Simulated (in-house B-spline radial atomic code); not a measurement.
**Tm⁷⁺: ionisation energy by several methods**

Aim: the ionisation energy of Tm⁷⁺ by several methods, each as the difference of two self-consistent energies (Tm⁷⁺ and the next ion, [Kr] 4d10 4f11 5s2 5p2).

Method: Dirac-Coulomb, several functionals, exact exchange averaged over the configuration; spherical all-electron atom at the radial basis limit. Code: in-house B-spline radial atomic code version 1.

## (1) The atom as given

| Quantity | Value |
| --- | --- |
| element | thulium (Z = 69) |
| charge | +7 |
| electrons | 62 |
| configuration | [Kr] 4d10 4f11 5s2 5p3 |
| nucleus | Fermi, rms radius 5.226 fm |

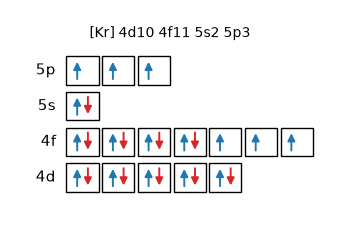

The shells outside the core, filled by Hund's rule for the drawing.

The boxes only draw the filling; these runs are spin-restricted and spherical.

## (2) ωB97X

Settings of the run:

```ini
Z = 69
electrons = 62.0
configuration = [Kr] 4d10 4f11 5s2 5p3
hamiltonian = dirac
method = wb97x
spin_polarised = False
nucleus = fermi
rms_radius = 5.2256
mass_number = 169
atomic_mass = 168.934218956
speed_of_light = 137.035999084
exact_exchange = averaged over the configuration
```

Command:

```
$ python run_scf.py task.json out
```

The settings of every run stand in task.json; they run in order.

From the run's result record (rounded, not every field):

```text
{
  "status": "converged",
  "scf [iteration, energy, orbital gradient]": [
    [1, -13508.1446026, 1.08],
    [2, -13528.7914523, 1.7],
    [3, -13565.8735591, 0.316],
    [4, -13567.0931262, 0.1],
    [5, -13567.2125109, 0.0241],
    [6, -13567.2171264, 0.00411],
    [7, -13567.2173375, 0.0039],
    [8, -13567.217566, 0.000178],
    [9, -13567.2175661, 5.49e-06],
    [10, -13567.2175661, 3.22e-07]
  ],
  "energy [hartree]": {"total": -13567.2175661, "kinetic": 15020.018471, "nuclear": -33375.1686812, "coulomb": 5070.51800541, "exact_exchange": -51.5106381576, "xc": -231.074723108},
  "breit [hartree]": {"gaunt": 15.0567, "retardation": -1.590886, "frequency_dependence": -0.2297396},
  "qed [hartree]": {"self_energy": 10.75081, "uehling": -1.871345, "wichmann_kroll": 0.06667734},
  "recoil [hartree]": 0.02776877,
  "total_with_corrections [hartree]": -13545.0075811,
  "orbitals [hartree, bohr; first row names the columns]": [
    ["name", "occ", "eps", "<r>", "<r^2>", "<1/r>", "r_max", "density_at_nucleus", "small_component", "breit_shift", "self_energy", "hyperfine_A/g_I (MHz)"],
    ["1s1/2", 2.0, -2183.2159, 0.020011, 0.00054853, 79.073, 0.012611, 373550.0, 0.066851, 7.0946, 4.3407, 124070000.0],
    ["2s1/2", 2.0, -372.48657, 0.08429, 0.0084549, 19.057, 0.072059, 51140.0, 0.014967, 0.90198, 0.61463, 16124000.0],
    ["2p1/2", 2.0, -355.11686, 0.070091, 0.0060917, 19.023, 0.054043, 2636.9, 0.015022, 1.4121, 0.031234, 5118100.0],
    ["2p3/2", 4.0, -319.08453, 0.077472, 0.0073063, 16.418, 0.060356, "-", 0.013754, 0.98915, 0.070662, 612940.0],
    ["3s1/2", 2.0, -87.35833, 0.2204, 0.055656, 6.9829, 0.20342, 11259.0, 0.0048467, 0.19848, 0.13936, 3522600.0],
    ["3p1/2", 2.0, -79.714657, 0.21022, 0.051455, 6.8966, 0.19118, 645.81, 0.0047865, 0.29517, 0.011077, 1107500.0],
    ["3p3/2", 4.0, -72.084311, 0.22405, 0.058231, 6.2303, 0.20427, "-", 0.004428, 0.20719, 0.018089, 132510.0],
    ["3d3/2", 4.0, -59.075716, 0.19727, 0.045755, 6.1144, 0.16109, "-", 0.0043067, 0.17109, -0.00099152, 67717.0],
    ["3d5/2", 6.0, -57.410853, 0.20155, 0.04763, 5.9523, 0.16476, "-", 0.004205, 0.13501, 0.0032487, 26936.0],
    ["4s1/2", 2.0, -20.770567, 0.49694, 0.27893, 2.9223, 0.46457, 2721.3, 0.0015631, 0.048977, 0.033579, 849870.0],
    ["4p1/2", 2.0, -17.683478, 0.50526, 0.29069, 2.8128, 0.46641, 151.76, 0.0014786, 0.067835, 0.0025188, 253700.0],
    ["4p3/2", 4.0, -15.949082, 0.53633, 0.32723, 2.5853, 0.49419, "-", 0.0013474, 0.046455, 0.0040409, 29899.0],
    ["4d3/2", 4.0, -10.860737, 0.56094, 0.36474, 2.3694, 0.49562, "-", 0.0011675, 0.032366, -0.00014224, 13085.0],
    ["4d5/2", 6.0, -10.541958, 0.57176, 0.37877, 2.3135, 0.50461, "-", 0.0011317, 0.024978, 0.00066247, 5160.3],
    ["4f5/2", 4.7143, -4.3246022, 0.67821, 0.56879, 1.8556, 0.48573, "-", 0.00076742, 0.010836, -0.00011144, 1758.1],
    ["4f7/2", 6.2857, -4.2730175, 0.6861, 0.58211, 1.834, 0.49065, "-", 0.00075358, 0.0081823, 8.6047e-05, 946.05],
    ["5s1/2", 2.0, -5.7734252, 1.144, 1.4603, 1.1729, 1.0553, 514.49, 0.00037311, 0.0094337, 0.0063442, 160610.0],
    ["5p1/2", 1.0, -4.828488, 1.2316, 1.6974, 1.0769, 1.1254, 25.861, 0.00032316, 0.011457, 0.00042619, 43033.0],
    ["5p3/2", 2.0, -4.5336454, 1.2993, 1.8864, 1.0084, 1.1923, "-", 0.00029521, 0.0078207, 0.00068728, 5097.3]
  ],
  "sum_r [bohr^k]": {"-1": 483.717, "1": 27.8666, "2": 21.88609},
  "density_at_nucleus [bohr^-3]": 885267.8,
  "radius_at_0.001 [bohr]": 2.607,
  "radius_enclosing_fraction [bohr]": {"0.5": 0.3555, "0.9": 0.9746, "0.99": 1.746},
  "slater [hartree]": {
    "F0(4f5/2,4f5/2)": 1.3548,
    "F2(4f5/2,4f5/2)": 0.65398,
    "F4(4f5/2,4f5/2)": 0.41226,
    "F0(4f5/2,4f7/2)": 1.3469,
    "F2(4f5/2,4f7/2)": 0.65015,
    "F4(4f5/2,4f7/2)": 0.40982,
    "G2(4f5/2,4f7/2)": 0.6482,
    "G4(4f5/2,4f7/2)": 0.40866,
    "G6(4f5/2,4f7/2)": 0.29454,
    "F0(4f5/2,5p1/2)": 0.87145,
    "G2(4f5/2,5p1/2)": 0.14837,
    "F0(4f5/2,5p3/2)": 0.8335,
    "F2(4f5/2,5p3/2)": 0.28043,
    "G2(4f5/2,5p3/2)": 0.12561,
    "G4(4f5/2,5p3/2)": 0.10239,
    "F0(4f7/2,4f7/2)": 1.3392,
    "F2(4f7/2,4f7/2)": 0.64645,
    "F4(4f7/2,4f7/2)": 0.40749,
    "F6(4f7/2,4f7/2)": 0.29368,
    "F0(4f7/2,5p1/2)": 0.86954,
    "G4(4f7/2,5p1/2)": 0.12072,
    "F0(4f7/2,5p3/2)": 0.83181,
    "F2(4f7/2,5p3/2)": 0.28269,
    "G2(4f7/2,5p3/2)": 0.12857,
    "G4(4f7/2,5p3/2)": 0.10445,
    "F0(5p1/2,5p1/2)": 0.7294,
    "F0(5p1/2,5p3/2)": 0.70929,
    "G2(5p1/2,5p3/2)": 0.38288,
    "F0(5p3/2,5p3/2)": 0.6914,
    "F2(5p3/2,5p3/2)": 0.37842
  },
  "ionisation_energy [hartree]": 4.76483642,
  "ionisation_energy_with_corrections [hartree]": 4.7598949
}
```

Wall time 13 s (1 thread, shared host).

The run also solves the next ion with the same method; the record keeps the difference, ionisation_energy. radius_at_0.001 is where the density falls to 0.001 electrons per bohr³.

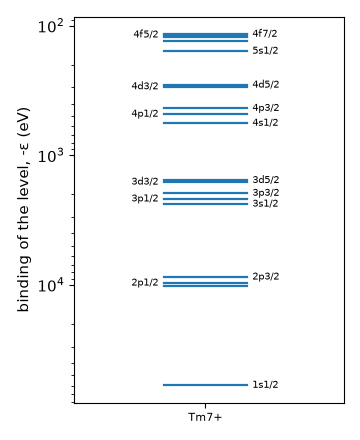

Orbital energies of this run on a logarithmic scale.

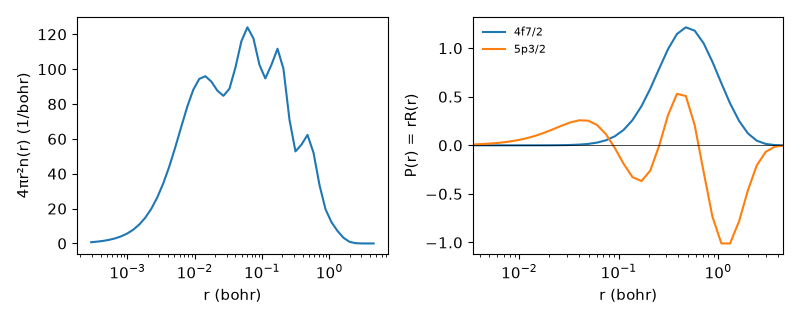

Radial density (left) and the radial functions of 4f7/2, 5p3/2 (right).

Clear maxima of the radial density (full grid of the record): 0.014, 0.061, 0.17, 0.47 bohr.

X-ray form factor of the spherical density:

```
sinθ/λ (1/Å)  f (electrons)
           0         62.000
         0.1         60.437
         0.2         56.286
         0.3         50.772
         0.4         45.063
         0.6         35.292
         0.8         28.124
           1         23.036
         1.4         17.236
         1.8         14.136
         2.5          9.878
           4          5.270
           6          3.493
```

## (3) LC-ωPBE

The settings differ from step 2 so:

```diff
@@ -4,3 +4,3 @@
 hamiltonian = dirac
-method = wb97x
+method = lc_wpbe
 spin_polarised = False
```

Results of the run:

```text
{
  "status": "converged",
  "scf [iteration, energy, orbital gradient]": [
    [1, -13507.4842913, 1.08],
    [2, -13527.1321016, 1.71],
    [3, -13565.175376, 0.316],
    [4, -13566.3320938, 0.093],
    [5, -13566.4438928, 0.0273],
    [6, -13566.4494077, 0.00669],
    [7, -13566.4502489, 0.00377],
    [8, -13566.4504455, 0.000129],
    [9, -13566.4504458, 1.11e-05],
    [10, -13566.4504458, 3.95e-07]
  ],
  "energy [hartree]": {"total": -13566.4504458, "kinetic": 15019.9919233, "nuclear": -33373.7825918, "coulomb": 5069.18096346, "exact_exchange": -12.863309349, "xc": -268.97743142},
  "breit [hartree]": {"gaunt": 15.0575, "retardation": -1.591034, "frequency_dependence": -0.229212},
  "qed [hartree]": {"self_energy": 10.75218, "uehling": -1.871622, "wichmann_kroll": 0.06668743},
  "recoil [hartree]": 0.02776422,
  "total_with_corrections [hartree]": -13544.2381807,
  "orbitals [hartree, bohr; first row names the columns]": [
    ["name", "occ", "eps", "<r>"],
    ["1s1/2", 2.0, -2180.0511, 0.020012],
    ["2s1/2", 2.0, -371.21345, 0.0843],
    ["2p1/2", 2.0, -354.03732, 0.070079],
    ["2p3/2", 4.0, -318.02126, 0.077466],
    ["3s1/2", 2.0, -86.807967, 0.22046],
    ["3p1/2", 2.0, -79.243667, 0.21025],
    ["3p3/2", 4.0, -71.637516, 0.2241],
    ["3d3/2", 4.0, -58.730919, 0.19729],
    ["3d5/2", 6.0, -57.068946, 0.20158],
    ["4s1/2", 2.0, -20.568165, 0.49691],
    ["4p1/2", 2.0, -17.520726, 0.50509],
    ["4p3/2", 4.0, -15.796998, 0.53636],
    ["4d3/2", 4.0, -10.773299, 0.56106],
    ["4d5/2", 6.0, -10.457318, 0.57188],
    ["4f5/2", 4.7143, -4.3119729, 0.6801],
    ["4f7/2", 6.2857, -4.2605195, 0.68803],
    ["5s1/2", 2.0, -5.7936438, 1.1431],
    ["5p1/2", 1.0, -4.8496637, 1.2315],
    ["5p3/2", 2.0, -4.5550502, 1.3004]
  ],
  "sum_r [bohr^k]": {"-1": 483.6968, "1": 27.88935, "2": 21.94348},
  "ionisation_energy [hartree]": 4.7773411,
  "ionisation_energy_with_corrections [hartree]": 4.77238883
}
```

Run time: 13 s. Hardware: 1 thread, shared host.

## (4) HSE06

The settings differ from step 3 so:

```diff
@@ -4,3 +4,3 @@
 hamiltonian = dirac
-method = lc_wpbe
+method = hse06
 spin_polarised = False
```

Results of the run:

```text
{
  "status": "converged",
  "scf [iteration, energy, orbital gradient]": [
    [1, -13506.9942679, 1.08],
    [2, -13527.3285265, 1.67],
    [3, -13564.6105065, 0.32],
    [4, -13565.8250942, 0.0888],
    [5, -13565.9331613, 0.0261],
    [6, -13565.9389959, 0.00589],
    [7, -13565.9397388, 0.00305],
    [8, -13565.9398726, 0.000137],
    [9, -13565.9398729, 6.15e-06],
    [10, -13565.9398729, 1.07e-07]
  ],
  "energy [hartree]": {"total": -13565.9398729, "kinetic": 15017.8960737, "nuclear": -33372.3623743, "coulomb": 5070.24778866, "exact_exchange": -67.8161934431, "xc": -213.905167539},
  "breit [hartree]": {"gaunt": 15.05376, "retardation": -1.590345, "frequency_dependence": -0.2300247},
  "qed [hartree]": {"self_energy": 10.74894, "uehling": -1.870957, "wichmann_kroll": 0.06667019},
  "recoil [hartree]": 0.0277722,
  "total_with_corrections [hartree]": -13543.7340546,
  "orbitals [hartree, bohr; first row names the columns]": [
    ["name", "occ", "eps", "<r>"],
    ["1s1/2", 2.0, -2184.8412, 0.020011],
    ["2s1/2", 2.0, -373.06237, 0.084284],
    ["2p1/2", 2.0, -355.57446, 0.0701],
    ["2p3/2", 4.0, -319.53556, 0.077477],
    ["3s1/2", 2.0, -87.572994, 0.22031],
    ["3p1/2", 2.0, -79.877022, 0.21019],
    ["3p3/2", 4.0, -72.232555, 0.22398],
    ["3d3/2", 4.0, -59.152134, 0.19727],
    ["3d5/2", 6.0, -57.486603, 0.20155],
    ["4s1/2", 2.0, -20.801435, 0.49695],
    ["4p1/2", 2.0, -17.686301, 0.50541],
    ["4p3/2", 4.0, -15.949355, 0.53621],
    ["4d3/2", 4.0, -10.814772, 0.56097],
    ["4d5/2", 6.0, -10.49514, 0.57176],
    ["4f5/2", 4.7143, -4.2325817, 0.67797],
    ["4f7/2", 6.2857, -4.1810937, 0.68587],
    ["5s1/2", 2.0, -5.6649716, 1.145],
    ["5p1/2", 1.0, -4.7208127, 1.2347],
    ["5p3/2", 2.0, -4.4281375, 1.3033]
  ],
  "sum_r [bohr^k]": {"-1": 483.6762, "1": 27.87671, "2": 21.91975},
  "ionisation_energy [hartree]": 4.77133619,
  "ionisation_energy_with_corrections [hartree]": 4.76638342
}
```

It took 10 s on 1 thread, shared host.

## (5) PBE0

The settings differ from step 4 so:

```diff
@@ -4,3 +4,3 @@
 hamiltonian = dirac
-method = hse06
+method = pbe0
 spin_polarised = False
```

Results of the run:

```text
{
  "status": "converged",
  "scf [iteration, energy, orbital gradient]": [
    [1, -13507.1687336, 1.08],
    [2, -13527.5808774, 1.68],
    [3, -13564.8386468, 0.322],
    [4, -13566.0484397, 0.0912],
    [5, -13566.1568554, 0.0255],
    [6, -13566.1624515, 0.00558],
    [7, -13566.1630893, 0.00318],
    [8, -13566.1632364, 0.000131],
    [9, -13566.1632367, 6.28e-06],
    [10, -13566.1632367, 1.12e-07]
  ],
  "energy [hartree]": {"total": -13566.1632367, "kinetic": 15018.0070719, "nuclear": -33372.7824173, "coulomb": 5070.49569421, "exact_exchange": -68.7106362568, "xc": -213.172949225},
  "breit [hartree]": {"gaunt": 15.05442, "retardation": -1.590595, "frequency_dependence": -0.2300428},
  "qed [hartree]": {"self_energy": 10.74758, "uehling": -1.870682, "wichmann_kroll": 0.06666148},
  "recoil [hartree]": 0.02777018,
  "total_with_corrections [hartree]": -13543.9581276,
  "orbitals [hartree, bohr; first row names the columns]": [
    ["name", "occ", "eps", "<r>"],
    ["1s1/2", 2.0, -2184.8497, 0.020012],
    ["2s1/2", 2.0, -373.0855, 0.084287],
    ["2p1/2", 2.0, -355.62348, 0.070098],
    ["2p3/2", 4.0, -319.58035, 0.077475],
    ["3s1/2", 2.0, -87.586361, 0.22034],
    ["3p1/2", 2.0, -79.898344, 0.2102],
    ["3p3/2", 4.0, -72.253561, 0.224],
    ["3d3/2", 4.0, -59.176002, 0.19727],
    ["3d5/2", 6.0, -57.510164, 0.20155],
    ["4s1/2", 2.0, -20.813372, 0.49696],
    ["4p1/2", 2.0, -17.70157, 0.50538],
    ["4p3/2", 4.0, -15.962796, 0.53625],
    ["4d3/2", 4.0, -10.831525, 0.56098],
    ["4d5/2", 6.0, -10.511581, 0.5718],
    ["4f5/2", 4.7143, -4.2514266, 0.67792],
    ["4f7/2", 6.2857, -4.199907, 0.68582],
    ["5s1/2", 2.0, -5.6851656, 1.1443],
    ["5p1/2", 1.0, -4.7404045, 1.2336],
    ["5p3/2", 2.0, -4.4464238, 1.3022]
  ],
  "sum_r [bohr^k]": {"-1": 483.6823, "1": 27.87192, "2": 21.90654},
  "ionisation_energy [hartree]": 4.77419211,
  "ionisation_energy_with_corrections [hartree]": 4.7692271
}
```

It took 5 s on 1 thread, shared host.

## (6) The ladder

| method | rung | total energy (hartree) | ΔSCF (eV) | with Breit, QED, recoil (eV) | −ε highest (eV) | corrected ΔSCF less tabulated (eV) |
| --- | --- | --- | --- | --- | --- | --- |
| PBE0 | global hybrid | -13566.1632 | 129.91 | 129.78 | 114.29 (4f7/2) | -3.22 |
| ωB97X | range-separated hybrid | -13567.2176 | 129.66 | 129.52 | 116.27 (4f7/2) | -3.48 |
| LC-ωPBE | range-separated hybrid | -13566.4504 | 130.00 | 129.86 | 115.93 (4f7/2) | -3.14 |
| HSE06 | range-separated hybrid | -13565.9399 | 129.83 | 129.70 | 113.77 (4f7/2) | -3.30 |

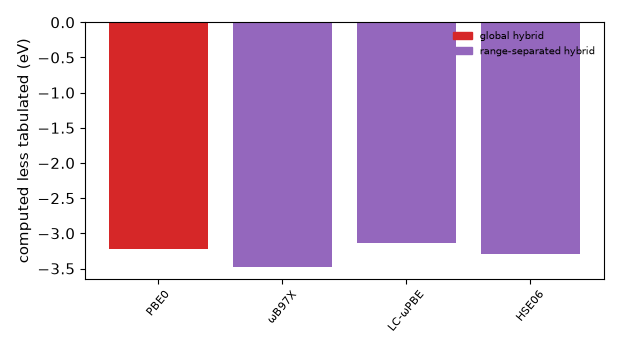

Error of each method against the tabulated value; one colour a rung.

What this shows: Tables give 133 ± 7 eV (tabulated theoretical; NIST Atomic Spectra Database) for the ionisation energy. LC-ωPBE misses by -3.14 eV, the least, and ωB97X by -3.48 eV (2.6 %), the most. The table's own uncertainty is as large as these misses, so the order means little. All methods miss on the same side by much the same amount, which points to something that they share. Open shells are averaged (over orientations, and over spins where the run is restricted), while tables refer to the lowest levels. ΔSCF removes a 5p electron, which is never the highest level here, so the two columns refer to different electrons.

Cost against accuracy (CPU time on one thread of a shared host; * marks runs that also wrote radial tables):

| method | CPU time | miss (eV) |
| --- | --- | --- |
| PBE0 | 5 s | -3.22 |
| HSE06 | 10 s | -3.30 |
| ωB97X* | 13 s | -3.48 |
| LC-ωPBE | 13 s | -3.14 |
